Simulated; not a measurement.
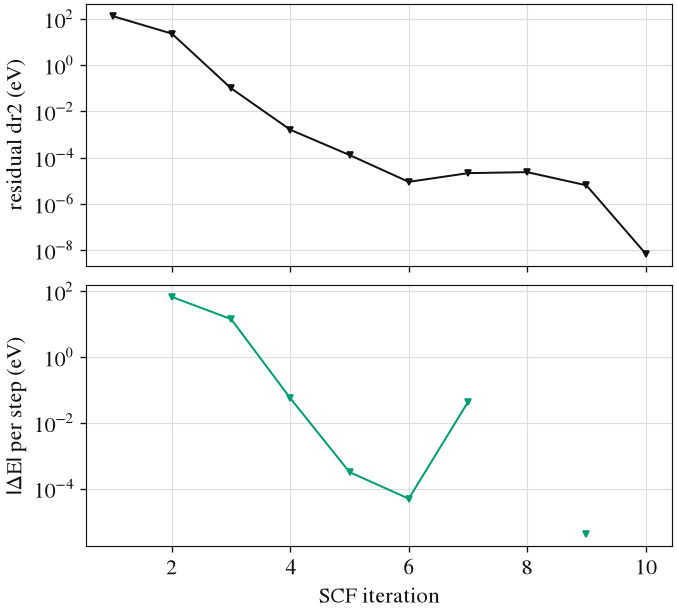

The plot shows the SCF iterations of a calculation: density residual dr2, step-to-step change of the Harris–Foulkes energy. Energy differences below 3 × 10⁻⁶ eV aren't drawn. The starting density is a sum of atomic densities corrected by a trained network.

K2S (3 atoms in the cell), run with an electronic-structure code.

```
crystal:
  lattice:
    - [0.0, 3.6954997636, 3.6954997636]
    - [3.6954997636, 0.0, 3.6954997636]
    - [3.6954997636, 3.6954997636, 0.0]
  atoms:
    - { symbol: K, position: [0.25, 0.25, 0.25] }
    - { symbol: K, position: [0.75, 0.75, 0.75] }
    - { symbol: S, position: [0.0, 0.0, 0.0] }
basis:
  ecutwfc: "50 eV"
  ecutrho_ratio: 4
kpoints:
  mp_grid: { grid: [8, 8, 8] }
hamiltonian:
  xc: pbe
scf:
  occupations: { method: gaussian, width: 0.05 }
  max_iter: 75
output:
  forces: true
  stress: true
```

Run as:
```bash
dft run input.yaml --threads 4 --pin off --max-ram 9216MiB --backend cpu --events-out ev --progress --plain --runs-dir out
```

Did the calculation converge?

It converged, after 10 iterations. The residual comes down, with one marked jump up, by a factor of about 2, at step 7.

What is the residual at the start and at the end?

It starts near 100 and ends near 7 × 10⁻⁹ eV.

Is anything amiss with this input?

The input holds a fault (a cutoff far too low). The SCF closed all the same, which doesn't make the results meaningful for the real system.

Timing: the run behind this (3 atoms in its input) took 0.41 s (wall time) on 4 threads of Arm Neoverse V1, with a peak memory of 0.25 GiB. The host was shared, so the time is rough. The program was a development build.
